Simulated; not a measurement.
**Na2 (singlet): correlated methods under varied settings**

Aim: run Na2 (singlet) at one geometry under a spread of methods and options, and see what each costs and gives.

Computed with an electronic-structure code, Gaussian basis. Level: the settings change from run to run.

49 further runs of the same task are left out: 13 for a known fault of the program, 1 that didn't finish, 35 set aside as unsound or not needed.

## (1) The geometry

The geometry is an MP2(full)/6-31G* stationary point (not a proven minimum).

2 atoms, charge 0, spin multiplicity 1.

Atoms are counted from 1 here; the program's logs count them from 0.

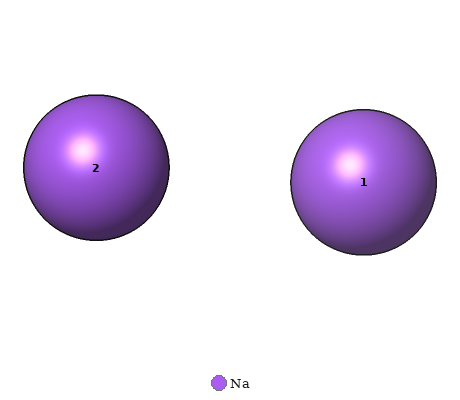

The structure; sodium purple; atoms are numbered from 1 in the order of the file.

## (2) MRCISD+Q(relaxed)(2,3)/STO-3G

Contents of in.yaml:

```yaml
crystal:
  periodic: [false, false, false]
  atoms:
    - {symbol: Na, position_ang: [0.000000, 0.000000, 0.000000]}
    - {symbol: Na, position_ang: [0.000000, 0.000000, 3.152524]}
basis:
  gaussian: {orbitals: STO-3G, fitting: {mean_field: def2-universal-jkfit}}
correlation: {method: fic_mrcisd_q_relaxed, electrons: all, active_space: {window: {electrons: 2, orbitals: 3}}}
```

The run is started by

```sh
> dft run in.yaml --threads 1 --pin off --events-out ev --progress --plain --max-ram 2502MiB
```

Log:

```text
Functional definition: HF
  name "HF"
  cite "Fock, Z. Phys. 61, 126 (1930) doi:10.1007/BF01340294"
  parent pbe
  exchange = exact_x
  correlation = 0
224 factors; integrals over basis functions are off by at most 5.9e-3 eV
mean field evaluation 1: about -8688.7744 eV, gradient 2.6e0 eV
mean field evaluation 2: about -8688.8375 eV, gradient 8.7e-1 eV
mean field evaluation 4: about -8688.8444 eV, gradient 2.6e-5 eV
mean field -8688.84435749 eV, -319.3091406276 hartree, gradient 1.5e-6 eV, S^2 0.000000; 0 other end points of the search recorded, 0 dependent functions left out; unrestricted orbitals would lower it
reference -8688.84435749 eV, -319.3091406276 hartree; 11, 11 occupied and 7, 7 virtual orbitals, 224 factors
state -8690.45816713 eV, -319.3684470380 hartree
contracted CI cycle   1: correlation 0.00000000 eV, 0.0000000000 hartree, residual 1.64e1 eV
contracted CI cycle   2: correlation -2.22157286 eV, -0.0816412969 hartree, residual 2.33e0 eV
contracted CI cycle   3: correlation -2.31235730 eV, -0.0849775635 hartree, residual 5.25e-1 eV
contracted CI cycle   4: correlation -2.31639804 eV, -0.0851260577 hartree, residual 1.60e-1 eV
contracted CI cycle   5: correlation -2.31709059 eV, -0.0851515085 hartree, residual 5.11e-2 eV
contracted CI cycle   6: correlation -2.31713707 eV, -0.0851532165 hartree, residual 1.96e-2 eV
contracted CI cycle   7: correlation -2.31714493 eV, -0.0851535055 hartree, residual 5.39e-3 eV
contracted CI cycle   8: correlation -2.31714534 eV, -0.0851535206 hartree, residual 1.61e-3 eV
state -8690.45816713 eV, -319.3684470380 hartree; corrected -8692.82983402 eV, -319.4556041884 hartree
Total energy: -8692.82983402 eV, -319.4556041884 hartree
```

Run time: 0.24 s. Hardware: 1 thread of Intel Xeon 6975P-C, shared host.

From the report: 5 determinants; active occupations 1.62, 0.37, 0.00.

## (3) CCSDTQ on RHF/6-31G

Contents of in.yaml:

```yaml
crystal:
  periodic: [false, false, false]
  atoms:
    - {symbol: Na, position_ang: [0.000000, 0.000000, 0.000000]}
    - {symbol: Na, position_ang: [0.000000, 0.000000, 3.152524]}
basis:
  gaussian: {orbitals: 6-31G}
magnetization: {spin_polarized: false}
correlation: {method: ccsdtq, electrons: outside_noble_gas, diis_vectors: 4}
output: {forces: true}
```

Same command.

Log:

```text
Functional definition: HF
  name "HF"
  cite "Fock, Z. Phys. 61, 126 (1930) doi:10.1007/BF01340294"
  parent pbe
  exchange = exact_x
  correlation = 0
468 factors; integrals over basis functions are off by at most 2.3e-7 eV
mean field evaluation 1: about -8807.7959 eV, gradient 1.0e0 eV
mean field evaluation 2: about -8807.7983 eV, gradient 1.0e0 eV
mean field evaluation 4: about -8807.8197 eV, gradient 3.5e-2 eV
mean field evaluation 8: about -8807.8197 eV, gradient 5.4e-6 eV
mean field -8807.81974876 eV, -323.6814056121 hartree, gradient 5.4e-6 eV, S^2 0.000000; 0 other end points of the search recorded, 0 dependent functions left out; unrestricted orbitals would lower it
mean field evaluation 16: about -8807.8891 eV, gradient 2.4e-1 eV
10 core orbitals not correlated: weight in the atoms' cores, before any rotation towards them, 1.000 or more for the frozen orbitals, at most 0.000 for the correlated occupied ones
reference -8807.81974876 eV, -323.6814056121 hartree; 1, 1 occupied and 15, 15 virtual orbitals, 468 factors
second order -0.39359891 eV of doubles, -0.00000000 eV of singles
cycle   1  -0.52663659 eV  change   -1.3e-1 eV  update   6.9e-2
cycle   2  -0.62937056 eV  change   -1.0e-1 eV  update   3.5e-2
cycle   3  -0.63621180 eV  change   -6.8e-3 eV  update   8.0e-3
cycle   4  -0.63934885 eV  change   -3.1e-3 eV  update   2.4e-3
cycle   5  -0.63822248 eV  change    1.1e-3 eV  update   9.9e-4
cycle   6  -0.63857158 eV  change   -3.5e-4 eV  update   2.8e-4
cycle   7  -0.63854729 eV  change    2.4e-5 eV  update   6.5e-5
cycle   8  -0.63853688 eV  change    1.0e-5 eV  update   2.6e-5
cycle   9  -0.63853965 eV  change   -2.8e-6 eV  update   7.7e-6
cycle  10  -0.63853820 eV  change    1.4e-6 eV  update   2.7e-6
cycle  11  -0.63853783 eV  change    3.7e-7 eV  update   3.9e-7
cycle  12  -0.63853770 eV  change    1.2e-7 eV  update   1.8e-7
the calculation of the forces begins
Total energy: -8808.45828646 eV, -323.7048714399 hartree
Atom 0 at     0.000000     0.000000     0.000000 Å, force    -0.000000    -0.000000    -0.034440 eV/Å
Atom 1 at     0.000000     0.000000     3.152524 Å, force     0.000000    -0.000000     0.034440 eV/Å
Dipole moment:    -0.000000     0.000000    -0.000000 e Å
```

Run time: 0.51 s. Hardware: 1 thread of Intel Xeon 6975P-C, shared host.

From the report: correlation -0.6385 eV; T1 0.021; largest double amplitude 0.14.

## (4) CASCI(6,4)/def2-mTZVP

Contents of in.yaml:

```yaml
crystal:
  periodic: [false, false, false]
  atoms:
    - {symbol: Na, position_ang: [0.000000, 0.000000, 0.000000]}
    - {symbol: Na, position_ang: [0.000000, 0.000000, 3.152524]}
basis:
  gaussian: {orbitals: def2-mTZVP}
correlation: {active_space: {window: {electrons: 6, orbitals: 4}, fixed_orbitals: true}}
scf: {lower_state_search: off}
output: {forces: true}
```

Launched as before.

Log:

```text
Functional definition: HF
  name "HF"
  cite "Fock, Z. Phys. 61, 126 (1930) doi:10.1007/BF01340294"
  parent pbe
  exchange = exact_x
  correlation = 0
these checks for a lower state are left out or cut short: starts, cluster_reference, orbital_swaps, neighbouring_geometries, increment
320 factors; integrals over basis functions are off by at most 3.5e-5 eV
mean field evaluation 1: about -8808.3558 eV, gradient 1.4e0 eV
mean field evaluation 2: about -8808.3554 eV, gradient 1.4e0 eV
mean field evaluation 4: about -8808.3866 eV, gradient 2.8e-2 eV
mean field evaluation 8: about -8808.3864 eV, gradient 3.4e-7 eV
mean field -8808.38638037 eV, -323.7022289399 hartree, gradient 7.5e-6 eV, S^2 0.000000; 0 other end points of the search recorded, 0 dependent functions left out
reference -8808.38638037 eV, -323.7022289399 hartree; 11, 11 occupied and 17, 17 virtual orbitals, 320 factors
state -8808.48054764 eV, -323.7056895231 hartree
the calculation of the forces begins
WARN: the results are in doubt because the space or a class takes a part of the degenerate orbitals at -40.9931 eV
Total energy: -8808.48054764 eV, -323.7056895231 hartree
Atom 0 at     0.000000     0.000000     0.000000 Å, force    -0.000000    -0.000000    -0.134714 eV/Å
Atom 1 at     0.000000     0.000000     3.152524 Å, force     0.000000     0.000000     0.134714 eV/Å
Dipole moment:    -0.000000    -0.000000    -0.000000 e Å
In doubt: the space or a class takes a part of the degenerate orbitals at -40.9931 eV
Checks for a lower state left out: starts, cluster_reference, orbital_swaps, neighbouring_geometries, increment
```

Run time: 0.12 s. Hardware: 1 thread of Intel Xeon 6975P-C, shared host.

From the report: 6 determinants; active occupations 2.00, 2.00, 1.96, 0.04. The program marks this result as in doubt; its last lines say why.

## (5) CCSD(T) on UHF/def2-SVP

Contents of in.yaml:

```yaml
crystal:
  periodic: [false, false, false]
  atoms:
    - {symbol: Na, position_ang: [0.000000, 0.000000, 0.000000]}
    - {symbol: Na, position_ang: [0.000000, 0.000000, 3.152524]}
basis:
  gaussian: {orbitals: def2-SVP}
magnetization: {spin_polarized: true, initial_magnetization: 0}
correlation: {method: ccsd_t, electrons: all}
output: {forces: true}
```

Same command.

Log:

```text
Functional definition: HF
  name "HF"
  cite "Fock, Z. Phys. 61, 126 (1930) doi:10.1007/BF01340294"
  parent pbe
  exchange = exact_x
  correlation = 0
270 factors; integrals over basis functions are off by at most 6.7e-4 eV
mean field evaluation 1: about -8805.1559 eV, gradient 8.7e-1 eV
mean field evaluation 2: about -8805.1645 eV, gradient 9.0e-1 eV
mean field evaluation 4: about -8805.1868 eV, gradient 2.9e-1 eV
mean field evaluation 8: about -8805.1895 eV, gradient 1.3e-5 eV
mean field evaluation 16: about -8805.2481 eV, gradient 9.4e-2 eV
mean field evaluation 32: about -8805.1895 eV, gradient 5.5e-4 eV
mean field evaluation 64: about -8805.1387 eV, gradient 1.1e0 eV
mean field evaluation 96: about -8804.0776 eV, gradient 4.6e-1 eV
mean field evaluation 128: about -8804.1017 eV, gradient 2.7e-2 eV
mean field evaluation 160: about -8802.5000 eV, gradient 6.7e-2 eV
mean field evaluation 192: about -8803.0522 eV, gradient 1.4e-2 eV
mean field evaluation 224: about -8805.1772 eV, gradient 5.7e-2 eV
mean field evaluation 256: about -8802.4975 eV, gradient 2.5e-1 eV
mean field -8805.24892199 eV, -323.5869294712 hartree, gradient 1.4e-6 eV, S^2 0.416797; 13 other end points of the search recorded, 0 dependent functions left out
determinant -8805.24892199 eV, -323.5869294712 hartree, with singles and doubles -8805.95225744 eV, -323.6127765721 hartree
determinant -8804.10167707 eV, -323.5447689980 hartree, with singles and doubles -8804.74622616 eV, -323.5684557400 hartree
determinant -8803.06751319 eV, -323.5067641762 hartree, with singles and doubles -8804.18595839 eV, -323.5478662792 hartree
determinant -8803.05219437 eV, -323.5062012200 hartree, with singles and doubles -8804.18312599 eV, -323.5477621906 hartree
determinant -8802.49983503 eV, -323.4859023886 hartree, with singles and doubles -8803.34904934 eV, -323.5171104390 hartree
determinant -8805.18948633 eV, -323.5847452507 hartree, with singles and doubles -8805.93703008 eV, -323.6122169771 hartree
determinant -8805.24892199 eV, -323.5869294712 hartree, with singles and doubles -8805.93616598 eV, -323.6121852219 hartree
determinant -8805.18948633 eV, -323.5847452507 hartree, with singles and doubles -8805.93683482 eV, -323.6122098014 hartree
reference -8805.18948633 eV, -323.5847452507 hartree; 11, 11 occupied and 19, 19 virtual orbitals, 270 factors
second order -0.50174427 eV of doubles, -0.00000000 eV of singles
cycle   1  -0.74735142 eV  change   -2.9e-6 eV  update   2.7e-6
perturbative correction -0.00372208 eV, -0.0001367839 hartree
the calculation of the forces begins
Total energy: -8805.94055982 eV, -323.6123466925 hartree
Atom 0 at     0.000000     0.000000     0.000000 Å, force    -0.000000    -0.000000    -0.067273 eV/Å
Atom 1 at     0.000000     0.000000     3.152524 Å, force     0.000000    -0.000000     0.067273 eV/Å
Dipole moment:    -0.000000     0.000000    -0.000000 e Å
```

It took 3 s on 1 thread of Intel Xeon 6975P-C, shared host.

From the report: ⟨S²⟩ of the determinant 0.000 (pure singlet: 0.00); correlation -0.7511 eV; T1 0.003; largest double amplitude 0.15.

## (6) All runs side by side

Where basis and cores are those of an earlier FCI/6-31G run (-8808.4583 eV), and the state is the same kind, the miss against it is given. † marks a result that the program doubts.

```csv
level,correlated,functions,energy (eV),from FCI (meV),time
"MRCISD+Q(relaxed)(2,3)/STO-3G",all,18,-8692.8298,,0.24 s
CCSDTQ on RHF/6-31G,outside noble gas,26,-8808.4583,0.0,0.51 s
"CASCI(6,4)/def2-mTZVP †",,28,-8808.4805,,0.12 s
CCSD(T) on UHF/def2-SVP,all,30,-8805.9406,,3 s
```

## (7) What came out

| quantity | value |
| --- | --- |
| runs | 4 |
| quickest | CASCI(6,4)/def2-mTZVP †, 0.12 s |
| slowest | CCSD(T) on UHF/def2-SVP, 3 s |

In words: Total energies in different bases, with other cores or another treatment of relativity can't be set against each other. CCSD(T) on UHF/def2-SVP took 25 times as long as CASCI(6,4)/def2-mTZVP †; the jobs differ in more than the method.
